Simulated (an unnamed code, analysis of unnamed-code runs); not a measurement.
# Charge state +1 of V_S (site 2) in Li9S3N (Pm-3m)

How does the lattice of Li9S3N (Pm-3m) respond to V_S (site 2) at charge +1, and which states lie at the filling edge? The model is a cell of 208 host atoms with 1 S taken out.

Method: plane-wave PAW DFT, PBEsol; relaxation and single points of a defect supercell at fixed charge in a uniform background, in the unnamed code.

## Step 1: Starting point

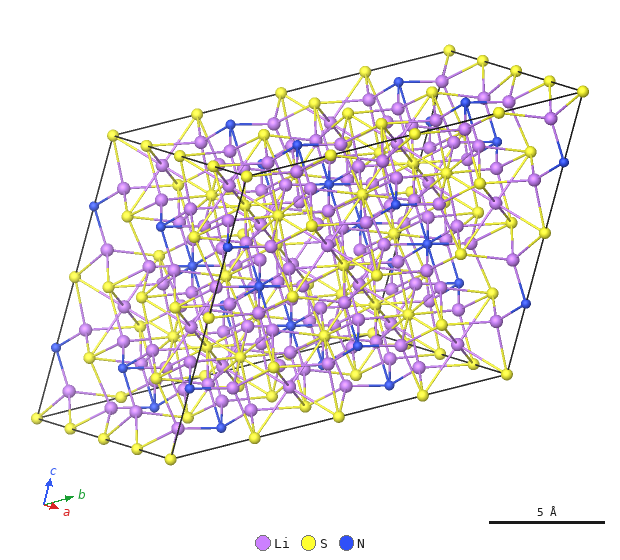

Start, viewed slightly off an axis; lithium purple, sulfur yellow, nitrogen blue. Some periodic images of atoms are drawn too.

The cell holds 207 atoms: 144 Li, 47 S and 16 N. Its edges and angles: a = 15.428 Å, b = 15.428 Å, c = 15.428 Å, α = 60.0°, β = 60.0°, γ = 60.0°. It derives from Li9S3N (space group Pm-3m). Nearest the centre at fractional (0.250, 0.750, 0.500): Li90 at 2.48 Å, Li69 at 2.48 Å, Li94 at 2.48 Å, Li60 at 2.48 Å, Li61 at 2.48 Å, Li79 at 2.48 Å, Li83 at 2.48 Å, Li56 at 2.48 Å. The cell carries charge +1.

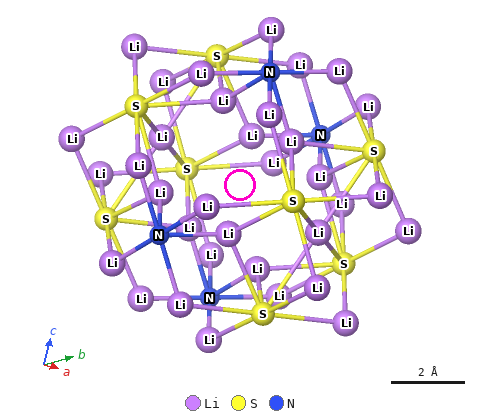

The atoms within 5 Å of the centre. A ring marks the centre wherever it is empty.

Screening for the image-charge correction: ε∞ = 4.54, ε0 = 11.18, from a response run on this crystal (DFPT, PBEsol) at that run's own cell.

The cell's shortest repeat is 15.4 Å.

Spin is on, and the cell's moment is fixed at 1 μB.

## Step 2: Geometry, PBEsol

Random displacements of about 0.03 Å break the site symmetry at the start, so that the relaxation can reach a distorted minimum if there is one. Forces are taken at the zone centre alone. The cell holds 1 electron fewer than the neutral one, with a uniform background that keeps it neutral on the whole. The electron count is odd, so at least one spin is unpaired; this run locks the moment at 1 μB.

The input, qp1_M1.relax_smeared/input.yaml:

```yaml
crystal:
  lattice:
    - [0.0, 5.45472802, 5.45472802]
    - [5.45472802, 0.0, 5.45472802]
    - [5.45472802, 5.45472802, 0.0]
  atoms:
    - { symbol: Li, position: [0.10848137, 0.6745559, 0.10848137] }
    - { symbol: Li, position: [0.60848137, 0.1745559, 0.60848137] }
    - { symbol: Li, position: [0.10848137, 0.10848137, 0.10848137] }
    - { symbol: Li, position: [0.60848137, 0.60848137, 0.60848137] }
    - { symbol: Li, position: [0.39151863, 0.39151863, 0.39151863] }
    - { symbol: Li, position: [0.89151863, 0.89151863, 0.89151863] }
    - { symbol: Li, position: [0.39151863, 0.8254441, 0.39151863] }
    - { symbol: Li, position: [0.89151863, 0.3254441, 0.89151863] }
    - { symbol: Li, position: [0.3254441, 0.89151863, 0.89151863] }
    - { symbol: Li, position: [0.8254441, 0.39151863, 0.39151863] }
    - { symbol: Li, position: [0.10848137, 0.10848137, 0.6745559] }
    - { symbol: Li, position: [0.60848137, 0.60848137, 0.1745559] }
    - { symbol: Li, position: [0.25, 0.25, 0.25] }
    - { symbol: Li, position: [0.75, 0.75, 0.75] }
    - { symbol: Li, position: [0.1745559, 0.60848137, 0.60848137] }
    - { symbol: Li, position: [0.6745559, 0.10848137, 0.10848137] }
    - { symbol: Li, position: [0.39151863, 0.39151863, 0.8254441] }
    - { symbol: Li, position: [0.89151863, 0.89151863, 0.3254441] }
    - { symbol: S, position: [0.0, 0.0, 0.5] }
    - { symbol: S, position: [0.5, 0.5, 0.0] }
    - { symbol: S, position: [0.0, 0.5, 0.5] }
    - { symbol: S, position: [0.5, 0.0, 0.0] }
    - { symbol: S, position: [0.0, 0.5, 0.0] }
    - { symbol: S, position: [0.5, 0.0, 0.5] }
    - { symbol: "N", position: [0.0, 0.0, 0.0] }
    - { symbol: "N", position: [0.5, 0.5, 0.5] }
  supercell: [2, 2, 2]
  defects: [{ vacancy: 97 }]
total_charge: 1
basis:
  ecutwfc: 420
  xc_grid: 2
hamiltonian:
  xc: pbesol
kpoints:
  mp_grid: { grid: [1, 1, 1] }
magnetization:
  spin_polarized: true
  initial_magnetization: 1
  spin_locking: { lock_magnetization: hard }
scf:
  occupations: { method: fermi_dirac, width: 0.01 }
  max_iter: 60
output:
  forces: true
  charged_corrections: { epsilon: 4.54, static_epsilon: 11.18 }
relax:
  f_tol: 0.01
  max_steps: 80
  random_displacement: { amplitude: 0.03, seed: 7 }
checkpoint:
  write: "../qp1_M1.relax_smeared.run"
  compress: false
  write_wavefunctions: true
  write_every: 100000
```

On the command line:

```bash
$ dft run input.yaml --threads 4 --pin off --max-ram 15073MiB --backend cpu --events-out ev --progress --plain --runs-dir out
```

Numbers of over 12 decimals in the logs are rounded to 6 here.

The log of the run:

```text
[... repeated set-up lines and file paths are left out, and long positions are rounded to six places ...]
Engine: dft, aarch64-unknown-linux-gnu
Pseudopotentials: kind: paw
Pseudopotential: Li, paw, valence charge 3, recommended cutoff 420 eV (normal), Li.paw
Pseudopotential: S, paw, valence charge 6, recommended cutoff 420 eV (normal), S.paw
Pseudopotential: N, paw, valence charge 5, recommended cutoff 420 eV (normal), N.paw
Functional definition: PBEsol
  exchange = pbesol_x
  correlation = pbesol_c
Crystal: 207 atoms, lattice volume = 2596.805 Å³
Basis set: ecut = 420 eV, 50701 PW (Γ), exchange–correlation on 216×216×216 points (8 copies of the dense FFT grid, shifted against one another)
Bands: 604, of which v1, the nominal top of the filled ones, is band 397 counted from 1 (396 counted from 0)
Symmetry: 1 space group operations
k-points: 1
Non-local potential: Li, projectors of the file, l = 0: 3, l = 1: 2, l = 2: 1
Non-local potential: S, projectors of the file, l = 0: 2, l = 1: 2, l = 2: 2
Non-local potential: N, projectors of the file, l = 0: 2, l = 1: 2, l = 2: 1
PAW form: soft (Blöchl's): semilocal exchange-correlation on the pseudo side does not see the compensation charge
PAW frozen core: S, regenerated for the run's functional, and the local potential with it (the file was generated under x = pbe(κ = 0.804, μ = 0.219515), c = pbe(β = 0.066725))
PAW frozen core: N, regenerated for the run's functional, and the local potential with it (the file was generated under x = pbe(κ = 0.804, μ = 0.219515), c = pbe(β = 0.066725))
PAW one-centre angular grid: Li, 110 points (default); XC on 64 Gauss nodes
PAW one-centre angular grid: S, 110 points (default); XC on 64 Gauss nodes
PAW one-centre angular grid: N, 110 points (default); XC on 64 Gauss nodes
Initial density: superposition of atomic densities (chi_scale 0.1, normalization cell, long waves kept (reshape's long-wave potential 0.22 eV rms))
Starting moments: Σ|m| = 1 μB on 207 of 207 sites
Initial wavefunctions: pseudopotential atomic-orbital guess
Functional: x = pbesol(κ = 0.804, μ = 0.123457), c = pbesol(β = 0.046)
SCF iter   1: F=—  HF=-77126.986103 eV  |F-HF|=—  |Δ(HF+E_count)|=         —  Δρ=2.12e-2 (↑2.06e-2 ↓2.12e-2)  dr2=1.00e2  dr2_m=3.16e-2  M=1.000 μB ∫|m|=1.009 μB  β_m=0.30  ethr=3.10e-3  ⟨swp⟩=6.0  Hψ=5278  notcnv=0  defer=304
preconditioner: auto → Resta (q_TF=auto, 2.239 Å⁻¹)  ε∞=3.4  [insulator: Δε(μ)=0.938 eV  Ē_g=10.634 eV  σ=0.010 eV  W_gap=1.00  n_scr=530 (ndim 8)  ℏωp=16.4 eV  f_vac=0.000  D(μ)=0.00/eV (n_scr^D=0)  ε∞_Penn≈3.4]
spin=Collinear: Resta preconditioning applied to the charge; magnetization (m = ρ↑ − ρ↓) channel mixes plain (no charge-response kernel on spin).
SCF iter   2: F=—  HF=-77106.957201 eV  |F-HF|=—  |Δ(HF+E_count)|=    2.00e1  Δρ=1.25e-2 (↑1.20e-2 ↓1.25e-2)  dr2=2.98e1  dr2_m=1.74e-2  M=1.000 μB ∫|m|=1.013 μB  β_m=0.43  ethr=3.10e-3  ⟨swp⟩=2.0  Hψ=1908  notcnv=0  defer=402
SCF iter   3: F=—  HF=-77099.550873 eV  |F-HF|=—  |Δ(HF+E_count)|=    7.41e0  Δρ=6.54e-3 (↑6.37e-3 ↓6.54e-3)  dr2=6.16e0  dr2_m=3.71e-3  M=1.000 μB ∫|m|=1.027 μB  β_m=0.62  ethr=3.10e-3  ⟨swp⟩=2.0  Hψ=938  notcnv=0  defer=402
SCF iter   4: F=—  HF=-77097.874173 eV  |F-HF|=—  |Δ(HF+E_count)|=    1.68e0  Δρ=1.03e-3 (↑1.03e-3 ↓1.03e-3)  dr2=1.38e-1  dr2_m=6.94e-5  M=1.000 μB ∫|m|=1.048 μB  β_m=0.74  ethr=7.77e-4  ⟨swp⟩=2.0  Hψ=1500  notcnv=0  defer=402
SCF iter   5: F=—  HF=-77097.909606 eV  |F-HF|=—  |Δ(HF+E_count)|=   3.54e-2  Δρ=4.65e-4 (↑4.55e-4 ↓4.65e-4)  dr2=2.54e-2  dr2_m=1.13e-5  M=1.000 μB ∫|m|=1.050 μB  β_m=0.79  ethr=1.74e-5  ⟨swp⟩=2.5  Hψ=1231  notcnv=0  defer=402
SCF iter   6: F=—  HF=-77097.914182 eV  |F-HF|=—  |Δ(HF+E_count)|=   4.58e-3  Δρ=3.70e-4 (↑3.68e-4 ↓3.70e-4)  dr2=1.74e-2  dr2_m=5.14e-7  M=1.000 μB ∫|m|=1.050 μB  β_m=0.64  ethr=3.20e-6  ⟨swp⟩=2.0  Hψ=1230  notcnv=0  defer=402
SCF iter   7: F=—  HF=-77097.911670 eV  |F-HF|=—  |Δ(HF+E_count)|=   2.51e-3  Δρ=4.87e-5 (↑4.86e-5 ↓4.87e-5)  dr2=2.95e-4  dr2_m=2.90e-7  M=1.000 μB ∫|m|=1.049 μB  β_m=0.82  ethr=2.19e-6  ⟨swp⟩=2.0  Hψ=1228  notcnv=0  defer=402
SCF iter   8: F=—  HF=-77097.911713 eV  |F-HF|=—  |Δ(HF+E_count)|=   4.35e-5  Δρ=2.10e-5 (↑2.08e-5 ↓2.10e-5)  dr2=8.49e-5  dr2_m=1.50e-8  M=1.000 μB ∫|m|=1.050 μB  β_m=0.73  ethr=3.72e-8  ⟨swp⟩=2.0  Hψ=1611  notcnv=0  defer=402
SCF iter   9: F=—  HF=-77097.911700 eV  |F-HF|=—  |Δ(HF+E_count)|=   1.33e-5  Δρ=8.72e-6 (↑8.38e-6 ↓8.72e-6)  dr2=1.47e-5  dr2_m=3.93e-9  M=1.000 μB ∫|m|=1.050 μB  β_m=0.66  ethr=1.07e-8  ⟨swp⟩=2.0  Hψ=1217  notcnv=0  defer=402
SCF iter  10: F=-77097.911697 eV  HF=-77097.911697 eV  |F-HF|=1.30e-7  |Δ(HF+E_count)|=   3.10e-6  Δρ=2.37e-6 (↑2.37e-6 ↓2.35e-6)  dr2=6.74e-7  dr2_m=1.30e-9  M=1.000 μB ∫|m|=1.050 μB  ethr=3.15e-10  ⟨swp⟩=2.0  Hψ=2461  notcnv=0
SCF 1 converged in 10 iterations: F = -77097.911697 eV  dr2 = 6.74e-7
  greatest PAW one-centre occupation: 1.000 electrons in one spin orbital (limit 2), on the Li atom at site 16 (counted from 0), in its partial waves of l = 0
relax step   1: F+E_penalty+E_count = -77097.91169664 eV  Δ(F+E_penalty+E_count) = +0.000e0 eV  max|allowed force component| = 6.006e-1 eV/Å  Δτ_max = 0.0000 Å  (10 SCF iters, dr2 threshold 2.50e-6 eV, accepted)
[... the SCF cycles and remarks between the steps are left out from here to the last step ...]
relax step   2: F+E_penalty+E_count = -77098.63183232 eV  Δ(F+E_penalty+E_count) = -7.201e-1 eV  max|allowed force component| = 1.867e-1 eV/Å  Δτ_max = 0.1952 Å  (6 SCF iters, dr2 threshold 2.25e-5 eV, accepted)
relax step   3: F+E_penalty+E_count = -77098.74931347 eV  Δ(F+E_penalty+E_count) = -1.175e-1 eV  max|allowed force component| = 3.297e-2 eV/Å  Δτ_max = 0.0581 Å  (7 SCF iters, dr2 threshold 2.18e-6 eV, accepted)
SCF iter   1: F=—  HF=-77098.754285 eV  |F-HF|=—  |Δ(HF+E_count)|=         —  Δρ=1.94e-4 (↑1.85e-4 ↓1.94e-4)  dr2=5.46e-3  dr2_m=1.92e-6  M=1.000 μB ∫|m|=1.052 μB  β_m=0.30  ethr=5.75e-6  ⟨swp⟩=6.0  Hψ=3491  notcnv=0  defer=405
SCF iter   2: F=—  HF=-77098.753577 eV  |F-HF|=—  |Δ(HF+E_count)|=   7.08e-4  Δρ=1.14e-4 (↑1.06e-4 ↓1.14e-4)  dr2=1.53e-3  dr2_m=9.20e-7  M=1.000 μB ∫|m|=1.052 μB  β_m=0.42  ethr=6.88e-7  ⟨swp⟩=2.0  Hψ=1764  notcnv=0  defer=405
SCF iter   3: F=—  HF=-77098.753383 eV  |F-HF|=—  |Δ(HF+E_count)|=   1.94e-4  Δρ=5.15e-5 (↑4.81e-5 ↓5.15e-5)  dr2=2.64e-4  dr2_m=1.82e-7  M=1.000 μB ∫|m|=1.052 μB  β_m=0.50  ethr=1.92e-7  ⟨swp⟩=2.0  Hψ=1160  notcnv=0  defer=405
SCF iter   4: F=—  HF=-77098.753327 eV  |F-HF|=—  |Δ(HF+E_count)|=   5.65e-5  Δρ=1.15e-5 (↑1.11e-5 ↓1.15e-5)  dr2=1.50e-5  dr2_m=1.11e-8  M=1.000 μB ∫|m|=1.052 μB  β_m=0.67  ethr=3.33e-8  ⟨swp⟩=2.0  Hψ=1214  notcnv=0  defer=405
SCF iter   5: F=—  HF=-77098.753255 eV  |F-HF|=—  |Δ(HF+E_count)|=   7.13e-5  Δρ=2.47e-6 (↑2.44e-6 ↓2.47e-6)  dr2=4.89e-7  dr2_m=9.90e-10  M=1.000 μB ∫|m|=1.052 μB  β_m=0.83  ethr=1.89e-9  ⟨swp⟩=2.0  Hψ=1572  notcnv=0  defer=405
SCF iter   6: F=—  HF=-77098.753256 eV  |F-HF|=—  |Δ(HF+E_count)|=   2.73e-7  Δρ=1.45e-6 (↑1.44e-6 ↓1.45e-6)  dr2=2.63e-7  dr2_m=6.02e-11  M=1.000 μB ∫|m|=1.052 μB  β_m=0.70  ethr=1.26e-11  ⟨swp⟩=3.0  Hψ=2802  notcnv=0
SCF iter   7: F=-77098.753256 eV  HF=-77098.753256 eV  |F-HF|=1.10e-8  |Δ(HF+E_count)|=   3.65e-8  Δρ=4.45e-7 (↑4.40e-7 ↓4.45e-7)  dr2=2.29e-8  dr2_m=2.73e-11  M=1.000 μB ∫|m|=1.052 μB  ethr=1.26e-11  ⟨swp⟩=1.0  Hψ=2430  notcnv=0
SCF 4 converged in 7 iterations: F = -77098.753256 eV  dr2 = 2.29e-8
relax step   4: F+E_penalty+E_count = -77098.75325562 eV  Δ(F+E_penalty+E_count) = -3.942e-3 eV  max|allowed force component| = 3.169e-3 eV/Å  Δτ_max = 0.0129 Å  (7 SCF iters, accepted)
NSCF: frozen V_eff on 1 k-points
the search or the solves at the SCF's close may have found levels that the self-consistency loop had missed (the run counts none). By its estimate they hold under 1e-12 electrons; where the run keeps them, the occupations were computed again with them
the band table was solved once a step of the walk had ended and its energy, with any forces and stress, was formed, with the checks that follow a solve (4826 applications of the Hamiltonian). They found nothing against the state; [...]
SCF converged after 7 iterations
Stability checked in part: among states of this total moment the steps that led to this state did not find it unstable. No probe was made; neither looks for a lower state of another moment (fixed_total_moment; see scf.lower_state_search)
Magnetization: 1.0000 μB (397.0000 up, 396.0000 down)
Absolute magnetization: 1.0516 μB (∫|ρ↑−ρ↓|, with the PAW one-centre terms)
Spin contamination: 0.0038 ħ² per cell (⟨S²⟩ above its minimum at these occupations)
Per-site moments (μB) at R_I (Å): [(-5.359677547146949e-6, 0.843488), (2.740048119721841e-5, 0.835073), (1.730759772496285e-5, 0.842791), [... 204 left out ...]
Free energy (F): -77098.753256 eV
Harris-Foulkes:  -77098.753256 eV  (|F-HF|=1.10e-8)
Internal energy: -77098.753256 eV  (E = F + TS)
E sigma→0 (E₀):  -77098.753256 eV
Fermi energy:    4.811429 (↑ 5.191619, ↓ 4.446804) eV
--- Per-component energies (eV) ---
  E_band       = -11929.967193
  E_kinetic    = 10394.422598
  E_local      = -25844.909137  (includes V_loc(G=0)·N_el)
  E_nonlocal   = -2700.429118
  E_hartree    = 7938.955708
  E_xc         = -7096.782871
  E_vxc        = -7437.394662  (∫ρ·V_xc dr)
  E_paw        = -32237.180790  (= ΣΔE_a)
  E_vpaw       = -2219.574165  (= ΣTr[D̂ρ^β])
  E_aug_tail   = 0.004259  (compensation charges beyond the density's cutoff)
  E_ewald      = -27556.195104
  E_core_change = 3.361198  (= ΣΔE_core)
  E_smearing   = -0.000000  (= −TS)
  E_closure    = 0.000000  (closes the sum)
  E_deformation_potential = 13.954380  (in the stress; not in F)
  Σ components = -77098.753256   (vs F -77098.753256, Δ=0.00e0)
--- Forces (eV/Å), atoms counted from 1 ---
  atom   1  Li    -0.00055222    -0.00014623    -0.00013231
  atom   2  Li    -0.00095039     0.00077929    -0.00040613
  [... 53 atoms left out ...]
  atom  56  Li     0.00096790     0.00118846    -0.00008737
  [... 3 atoms left out ...]
  atom  60  Li     0.00103843    -0.00134401    -0.00047905
  atom  61  Li    -0.00037167     0.00134363     0.00028246
  [... 4 atoms left out ...]
  atom  66  Li    -0.00029197     0.00028774    -0.00067801
  [... 2 atoms left out ...]
  atom  69  Li     0.00036175     0.00083611    -0.00012788
  [... 9 atoms left out ...]
  atom  79  Li    -0.00079471     0.00131455     0.00070964
  [... 3 atoms left out ...]
  atom  83  Li    -0.00069454    -0.00142009     0.00033490
  [... 6 atoms left out ...]
  atom  90  Li    -0.00062821    -0.00161627     0.00009595
  atom  91  Li     0.00019927    -0.00017052    -0.00038062
  [... 2 atoms left out ...]
  atom  94  Li     0.00003515    -0.00086274    -0.00020917
  [... 113 atoms left out ...]
  max |Σ_I F_I| component: 1.41e-5 eV/Å
--- Charged-cell corrections in eV (Makov–Payne, q = +1.000 e, ε = 11.180) ---
  F (periodic)     = -77098.753256  (uncorrected; the corrections below are reported, never added to it)
  E_corr1          = +0.135323  (monopole, q²α_M/2εL)
  F Makov-Payne    = -77098.617932  (F + E_corr1; no measured alignment; for a localised charge, not one spread in a band: unchecked)
  no potential alignment in this run, which stands beside a crystal: run the host's input off dft write-host-input, and read the two finished runs by dft place-levels (neither reads a slab, a wire or a sheet, whose cell leaves a vacuum)
--- Band table (eV) ---
  k-point 0 ↑: bands = ["-41.6368", "-41.6363", "-41.6177", "-41.6176", [... 596 left out ...] "11.3301", "11.5226", "11.5904", "11.5906"]
  k-point 0 ↓: bands = ["-41.6270", "-41.6265", "-41.6171", "-41.6171", [... 596 left out ...] "11.3362", "11.5349", "11.6072", "11.6283"]
--- Relaxed structure (4 steps of the walk, 4 accepted, 0 SCFs on fresh bases) ---
  F+E_penalty+E_count = -77098.75325562 eV   max|allowed force component| = 3.169e-3 eV/Å
  atoms:
    - { symbol: Li, position: [0.054284, 0.337838, 0.054058] }
    - { symbol: Li, position: [0.304322, 0.089308, 0.303300] }
    [... 53 atoms left out ...]
    - { symbol: Li, position: [0.307614, 0.807548, 0.294756] }
    [... 3 atoms left out ...]
    - { symbol: Li, position: [0.455369, 0.659829, 0.442486] }
    - { symbol: Li, position: [0.159846, 0.955164, 0.442596] }
    [... 4 atoms left out ...]
    - { symbol: Li, position: [0.383515, 0.883602, 0.366543] }
    [... 2 atoms left out ...]
    - { symbol: Li, position: [0.192475, 0.692569, 0.409892] }
    [... 9 atoms left out ...]
    - { symbol: Li, position: [0.044651, 0.840234, 0.557667] }
    [... 3 atoms left out ...]
    - { symbol: Li, position: [0.192465, 0.692475, 0.705404] }
    [... 6 atoms left out ...]
    - { symbol: Li, position: [0.307568, 0.807511, 0.590280] }
    - { symbol: Li, position: [0.116522, 0.616512, 0.633574] }
    [... 2 atoms left out ...]
    - { symbol: Li, position: [0.340196, 0.544870, 0.557611] }
    [... 113 atoms left out ...]
```

Run time: 6.7 min. Hardware: 4 threads of Arm Neoverse V1, shared host; peak memory 8.1 GiB; 27 min of CPU time.

Relaxation path:

```
step  energy less that of the first step (eV)  largest force component (eV/Å)
   1                                   0.0000                          0.6006
   2                                  -0.7201                          0.1867
   3                                  -0.8376                          0.0330
   4                                  -0.8416                          0.0032
```

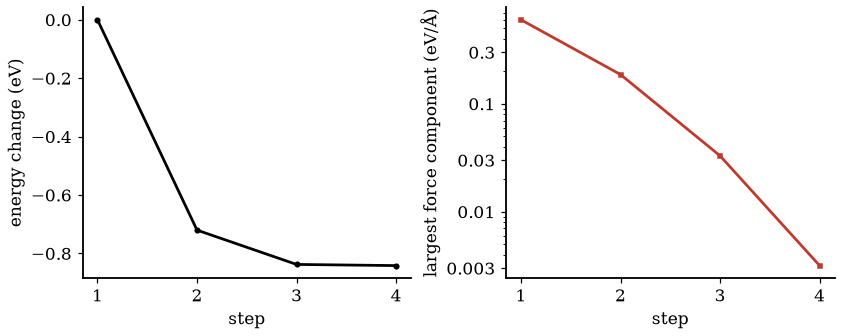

Energy and largest force along the relaxation.

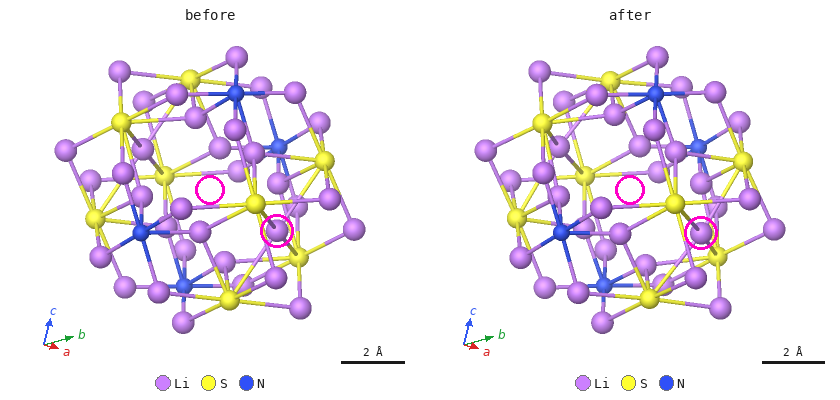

Before and after: the atoms that start within 5 Å of the centre. Li66, which moves most, is ringed if it is among them. A ring with no atom in it marks the empty centre.

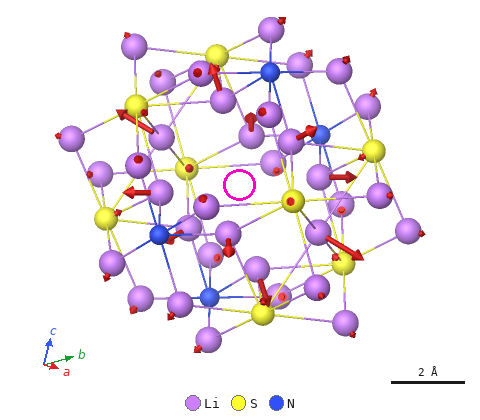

Displacements in the relaxation from the typed sites near the centre, exaggerated; the longest in the cell stands for 0.19 Å. A ring marks the centre wherever it is empty.

The atoms that moved most (Å, from the sites as typed, ahead of the random displacement):

```
atom      dx      dy      dz  length
Li66   0.000   0.000   0.186   0.186
Li91   0.000   0.000  -0.186   0.186
Li60  -0.069   0.068   0.073   0.121
Li79   0.068  -0.068  -0.073   0.121
Li56  -0.069  -0.068   0.072   0.121
Li83   0.068   0.068  -0.072   0.121
Li90   0.067   0.068   0.072   0.119
Li69  -0.067  -0.068  -0.071   0.119
```

The largest force component ends at 0.0032 eV/Å, within the tolerance of 0.01 eV/Å. The energy fell by 0.84 eV, counted from the randomly displaced start.

Neighbours of the ideal centre at the end:

```
atom  distance (Å)
Li69         2.600
Li94         2.600
Li61         2.601
Li56         2.602
Li79         2.603
Li60         2.603
Li90         2.603
Li83         2.604
```

[end of part 1 of 2]

[Logs are printed without paths, hosts, clocks, repeated set-up lines and the standing remarks that a program may print on its own settings, such as how far it seeks lower states.]

[Hosts, paths, dates, database ids (printed as entryN), source tags and the programs' standing remarks are cut or masked in the printed files.]

[A defect's name tells the site on which it was built; relaxed atoms can leave that site.]

[For some hosts the program warned that the k-mesh of the response run may be too coarse for force constants and the static dielectric constant; such warnings are not shown here.]
